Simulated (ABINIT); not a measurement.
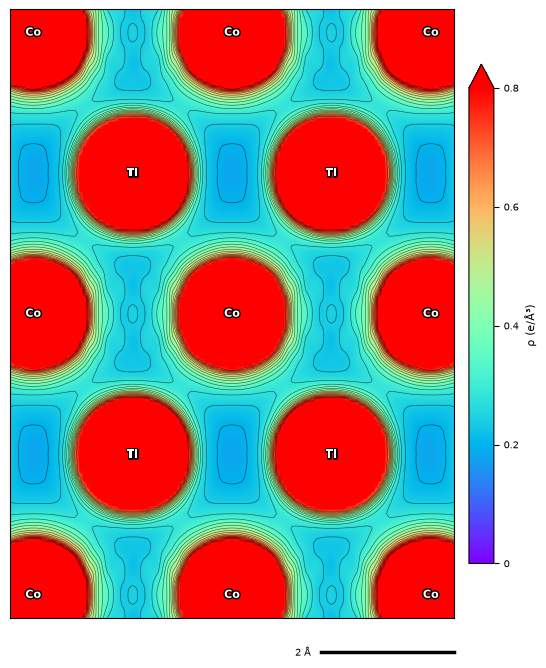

Figure 1: TiCo. Valence pseudo-density on the (011̄) plane of the conventional cell.

Space group Pm-3m; a structure from a database of computed crystals, not necessarily the ambient phase; computed pressure about −9 GPa in this cell; spin-polarised.

All numbers below come from ABINIT Kohn-Sham DFT of a periodic cell, PBEsol, JTH PAW PBE v2.0 (ABINIT).

The density is the valence pseudo-density of a PAW calculation; it isn't the true density close to the nuclei.

Read the bonding off the picture.

Answer. The section cuts through Co and Ti sites. Ti–Co (2.59 Å): ρ is about 0.29 e/Å³ halfway. Between the atoms the lowest density in this plane is 0.18 e/Å³.

Run time: the PBEsol single point behind this (2 atoms in its input) took 77 s on one thread of Arm Neoverse V2. Command: `abinit run.abi > log 2>&1`. The host was shared with other jobs, which can slow a run.
